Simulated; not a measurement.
## Run report: ZnAg$_{2}$SnS$_{4}$, single-point calculation

- system: ZnAg$_{2}$SnS$_{4}$ (8 atoms in the cell)
- method: DFT, PBE, plane waves, PAW, no spin polarisation

The structure derives from a Materials Project entry. The geometry comes from this level: PBE. It belongs to a series of runs on one base structure; here: volume -3%. Figures and captions count atoms from 1; the log counts them from 0 in places.

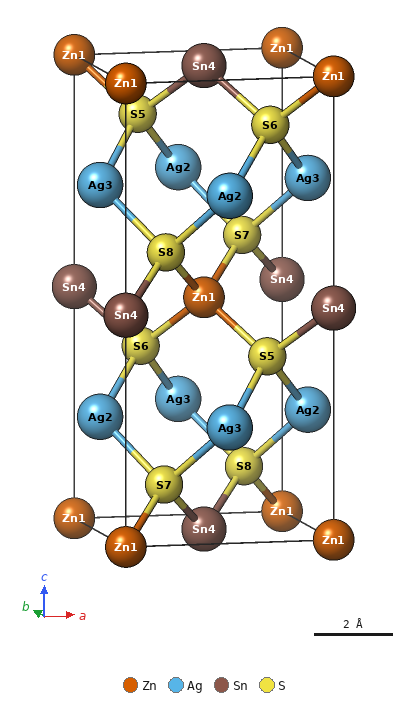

Figure 1. The input geometry (ball-and-stick view of the cell 2 times as large as that of the calculation, set on its symmetry axes, seen slightly off an axis; atoms are numbered from 1 in the order of the input). An atom can appear more than once, as a periodic image. Near neighbours in the periodic cell (some may lie outside the picture): Zn has 4 S at 2.36 Å; Ag has 4 S at 2.53 Å; Sn has 4 S at 2.43 Å; S has 2 Ag at 2.53 Å, 1 Sn at 2.43 Å and 1 Zn at 2.36 Å.

Summary:

| quantity | value |
| --- | --- |
| outcome | converged |
| space group (tolerance 0.01 Å) | I-42m (121) |
| electrons treated | 88 |
| free energy | −28135.6108 eV |
| Fermi energy | 7.389 eV |
| gap on the k-point mesh | 0.26 eV |
| pressure | 1.93 GPa |
| largest force (length of the vector) | 0.106 eV/Å |
| hardware | 2 threads of Arm Neoverse V2, 24 GiB of memory available, shared host |
| wall time | 13 s (CPU time 26 s) |
| peak memory | 0.57 GiB |

The input:
```yaml
crystal:
  lattice:
    - [-2.7545357863, 2.7545357863, 6.0219192053]
    - [2.7545357863, -2.7545357863, 6.0219192053]
    - [2.7545357863, 2.7545357863, -6.0219192053]
  atoms:
    - { symbol: Zn, position: [0.0, 0.0, 0.0] }
    - { symbol: Ag, position: [0.75, 0.25, 0.5] }
    - { symbol: Ag, position: [0.25, 0.75, 0.5] }
    - { symbol: Sn, position: [0.5, 0.5, 0.0] }
    - { symbol: S, position: [0.639948561, 0.128336084, 0.0] }
    - { symbol: S, position: [0.128336084, 0.639948561, 0.0] }
    - { symbol: S, position: [0.360051439, 0.360051439, 0.488387523] }
    - { symbol: S, position: [0.871663916, 0.871663916, 0.511612477] }
kpoints:
  mp_grid: { grid: [6, 6, 6] }
hamiltonian:
  xc: pbe
scf:
  occupations: { method: fixed }
  n_extra_bands: 6
output:
  forces: true
  stress: true
  eigenvalues: true
```

Run as:
```bash
dft run input.yaml --threads 2 --pin off --max-ram 3686MiB --backend cpu --events-out ev --progress --plain --runs-dir out
```

What the program printed:
```
scf.n_extra_bands = 6 over 44 filled bands (N_el = 88.0): the run solves 50 bands
Engine: dft, aarch64-unknown-linux-gnu
Pseudopotentials: kind: paw
Pseudopotential: Zn, paw, valence charge 12, recommended cutoff 420 eV (normal), Zn.paw
Pseudopotential: Ag, paw, valence charge 19, recommended cutoff 420 eV (normal), Ag.paw
Pseudopotential: Sn, paw, valence charge 14, recommended cutoff 420 eV (normal), Sn.paw
Pseudopotential: S, paw, valence charge 6, recommended cutoff 420 eV (normal), S.paw
Functional definition: PBE
  parameter kappa = 0.804
  parameter beta = 0.06672455060314922
  exchange = pbe_x(kappa = kappa, mu = beta*pi^2/3)
  correlation = pbe_c(beta = beta)
Crystal: 8 atoms, lattice volume = 182.764 Å³
Basis set: ecut = 420 eV, 3533 PW (Γ), exchange–correlation on 96×96×96 points (8 copies of the dense FFT grid, shifted against one another)
Bands: 50, of which v1, the nominal top of the filled ones, is band 44 counted from 1 (43 counted from 0)
Symmetry: 8 space group operations
Space group: I-42m (ITA 121), of the structure as read, at distance tolerance 5.7e-5 Å
k-points: 30 of 216 (time reversal used)
Non-local potential: Zn, projectors of the file, l = 0: 2, l = 1: 2, l = 2: 3, l = 3: 1
Non-local potential: Ag, projectors of the file, l = 0: 3, l = 1: 2, l = 2: 2, l = 3: 1
Non-local potential: Sn, projectors of the file, l = 0: 2, l = 1: 2, l = 2: 2, l = 3: 2
Non-local potential: S, projectors of the file, l = 0: 2, l = 1: 2, l = 2: 2
PAW form: soft (Blöchl's): semilocal exchange-correlation on the pseudo side does not see the compensation charge
PAW one-centre angular grid: Zn, 590 points (default); XC on 64 Gauss nodes
PAW one-centre angular grid: Ag, 590 points (default); XC on 64 Gauss nodes
PAW one-centre angular grid: Sn, 590 points (default); XC on 64 Gauss nodes
PAW one-centre angular grid: S, 110 points (default); XC on 64 Gauss nodes
Initial density: superposition of atomic densities (neutral atoms: chi_scale 0, normalization atom), corrected by the library's trained network
Initial wavefunctions: pseudopotential atomic-orbital guess
Functional: x = pbe(κ = 0.804, μ = 0.2195149727645171), c = pbe(β = 0.06672455060314922)
SCF iter   1: F=—  HF=-28135.610555 eV  |F-HF|=—  |Δ(HF+E_count)|=         —  Δρ=1.22e-3  dr2=3.69e-3  ethr=1.77e-3  ⟨swp⟩=5.0  Hψ=5310  notcnv=0  defer=110
preconditioner: auto → Resta (q_TF=auto, 2.415 Å⁻¹)  ε∞=5.6  [insulator: Δε(μ)=0.273 eV  Ē_g=10.836 eV  n_scr=36 (ndim 8)  ℏωp=23.3 eV  f_vac=0.061  ε∞_Penn≈5.6]
SCF iter   2: F=—  HF=-28135.610647 eV  |F-HF|=—  |Δ(HF+E_count)|=   9.15e-5  Δρ=5.18e-4  dr2=4.32e-4  ethr=4.19e-6  ⟨swp⟩=2.6  Hψ=2964  notcnv=0  defer=120
SCF iter   3: F=—  HF=-28135.610789 eV  |F-HF|=—  |Δ(HF+E_count)|=   1.43e-4  Δρ=2.31e-4  dr2=1.28e-4  ethr=4.91e-7  ⟨swp⟩=2.7  Hψ=2732  notcnv=0  defer=117
SCF iter   4: F=—  HF=-28135.610851 eV  |F-HF|=—  |Δ(HF+E_count)|=   6.15e-5  Δρ=8.92e-5  dr2=1.34e-5  ethr=1.46e-7  ⟨swp⟩=2.0  Hψ=2383  notcnv=0  defer=96
SCF iter   5: F=—  HF=-28135.610829 eV  |F-HF|=—  |Δ(HF+E_count)|=   2.17e-5  Δρ=4.38e-5  dr2=4.46e-6  ethr=1.52e-8  ⟨swp⟩=2.0  Hψ=2189  notcnv=0  defer=46
SCF iter   6: F=—  HF=-28135.610831 eV  |F-HF|=—  |Δ(HF+E_count)|=   2.04e-6  Δρ=1.48e-5  dr2=7.57e-7  ethr=5.07e-9  ⟨swp⟩=2.0  Hψ=2212  notcnv=0  defer=46
SCF iter   7: F=-28135.610832 eV  HF=-28135.610832 eV  |F-HF|=8.98e-8  |Δ(HF+E_count)|=   7.75e-7  Δρ=4.66e-6  dr2=6.34e-8  ethr=1.14e-10  ⟨swp⟩=10.7  Hψ=8200  notcnv=0
SCF 1 converged in 7 iterations: F = -28135.610832 eV  dr2 = 6.34e-8
  greatest PAW one-centre occupation: 1.000 electrons in one spin orbital (limit 2), on the Ag atom at site 2 (counted from 0), in its partial waves of l = 0
SCF converged after 7 iterations
Free energy (F): -28135.610832 eV
Harris-Foulkes:  -28135.610832 eV  (|F-HF|=8.98e-8)
Internal energy: -28135.610832 eV  (E = F + TS)
E sigma→0 (E₀):  -28135.610832 eV
Fermi energy:    7.388550 eV
--- Per-component energies (eV) ---
  E_band       = -893.419318
  E_kinetic    = 1800.798805
  E_local      = -10274.878060  (includes V_loc(G=0)·N_el)
  E_nonlocal   = 860.598932
  E_hartree    = 4645.130527
  E_xc         = -1274.473866
  E_vxc        = -963.300903  (∫ρ·V_xc dr)
  E_paw        = -16177.352569  (= ΣΔE_a)
  E_vpaw       = -1606.894490  (= ΣTr[D̂ρ^β])
  E_aug_tail   = 0.000273  (compensation charges beyond the density's cutoff)
  E_ewald      = -7715.434874
  E_smearing   = -0.000000  (= −TS)
  E_closure    = 0.000000  (closes the sum)
  Σ components = -28135.610832   (vs F -28135.610832, Δ=0.00e0)
--- Forces (eV/Å), atoms counted from 1 ---
  atom   1  Zn     0.00000000     0.00000000     0.00000000
  atom   2  Ag     0.00000000     0.00000000     0.00000000
  atom   3  Ag     0.00000000     0.00000000     0.00000000
  atom   4  Sn     0.00000000     0.00000000    -0.00000000
  atom   5  S     -0.05255697     0.05255697    -0.07500371
  atom   6  S      0.05255697    -0.05255697    -0.07500371
  atom   7  S     -0.05255697    -0.05255697     0.07500371
  atom   8  S      0.05255697     0.05255697     0.07500371
  max |Σ_I F_I| component: 2.78e-17 eV/Å
--- Stress (GPa, compression-positive) ---
        1.870517       0.000000      -0.000000
        0.000000       1.870517       0.000000
       -0.000000       0.000000       2.046285
  P = ⅓ Tr σ = 1.9291 GPa (19.291 kbar)
--- Band table (eV; the first three rows and the last of 30) ---
  k-point 0: bands = ["-83.2522", "-83.2521", "-46.7735", "-46.7735", "-46.7719", "-46.7719", "-46.7385", "-46.7382", "-14.5929", "-14.5929", "-14.5766", "-14.5194", "-14.4876", "-6.3833", "-5.1616", "-5.0752", "-5.0752", "-0.2394", "0.6648", "0.6648", "0.6651", "0.7826", "0.8848", "2.0779", "2.5234", "3.2080", "3.2080", "3.2096", "3.2866", "3.2866", "3.3571", "3.6311", "4.2119", "4.4127", "4.4823", "4.4823", "4.9328", "5.0758", "5.1197", "5.1197", "5.1704", "6.7681", "7.3885", "7.3885", "7.6466", "9.9340", "10.6511", "11.4375", "11.4375", "11.7252"]
  k-point 1: bands = ["-83.2522", "-83.2521", "-46.7735", "-46.7731", "-46.7723", "-46.7718", "-46.7384", "-46.7382", "-14.5930", "-14.5930", "-14.5768", "-14.5193", "-14.4874", "-6.2596", "-5.2040", "-5.1488", "-5.1246", "-0.1856", "0.6487", "0.6625", "0.6986", "0.7920", "0.8941", "2.0967", "2.6787", "2.9242", "3.1771", "3.2023", "3.2873", "3.3105", "3.4299", "3.6250", "3.7478", "4.1888", "4.4795", "4.5983", "4.7177", "4.8251", "5.3571", "5.5342", "6.0341", "6.2076", "6.8082", "7.3364", "8.5014", "10.4475", "10.6798", "11.4123", "11.4433", "12.0152"]
  k-point 2: bands = ["-83.2522", "-83.2521", "-46.7736", "-46.7732", "-46.7722", "-46.7718", "-46.7384", "-46.7383", "-14.5933", "-14.5932", "-14.5773", "-14.5192", "-14.4870", "-5.9789", "-5.3983", "-5.2203", "-5.1723", "-0.1585", "0.6592", "0.6723", "0.7183", "0.7784", "0.8110", "1.8182", "2.4627", "2.6456", "3.2299", "3.2488", "3.3564", "3.4801", "3.4825", "3.7051", "3.8660", "3.9888", "4.4651", "4.5633", "4.8361", "5.2005", "5.2867", "5.9562", "6.0716", "6.1256", "6.7410", "7.1880", "8.7412", "10.2300", "10.8723", "11.3337", "11.9196", "12.3866"]
  k-point 29: bands = ["-83.2522", "-83.2521", "-46.7735", "-46.7735", "-46.7719", "-46.7719", "-46.7385", "-46.7382", "-14.5929", "-14.5929", "-14.5767", "-14.5194", "-14.4876", "-6.2074", "-5.4181", "-5.0759", "-5.0759", "-0.2580", "0.6208", "0.6699", "0.6699", "0.7628", "0.8765", "2.0891", "2.9388", "2.9388", "2.9422", "3.1863", "3.2377", "3.2377", "3.6972", "3.8359", "4.0869", "4.4130", "4.8733", "5.0073", "5.0073", "5.0689", "5.2160", "5.5483", "5.6374", "5.6374", "6.7154", "6.7154", "8.9037", "9.7359", "9.9619", "9.9619", "10.9304", "11.4677"]
```

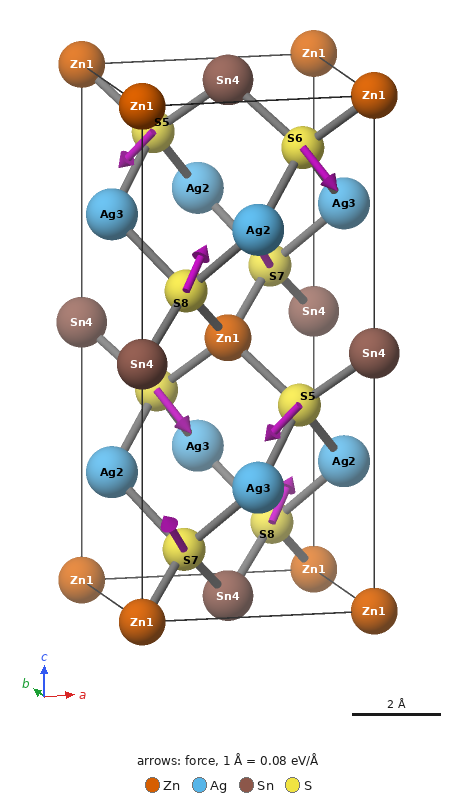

Figure 2. Forces on the atoms as pink arrows (ball-and-stick view of the cell 2 times as large as that of the calculation, set on its symmetry axes, seen slightly off an axis; atoms are numbered from 1 in the order of the input). The largest act on all 4 S atoms (0.11 eV/Å). The geometry is not a stationary point of this energy.

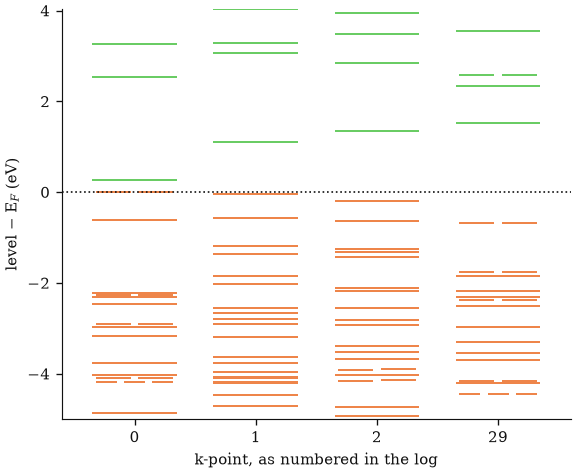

Figure 3. Kohn–Sham levels near the Fermi level (dotted) at the few k-points that the log prints; levels within 0.02 eV of each other stand side by side. Among these points the highest filled and lowest empty levels are 0.26 eV apart, which is the gap on the mesh.
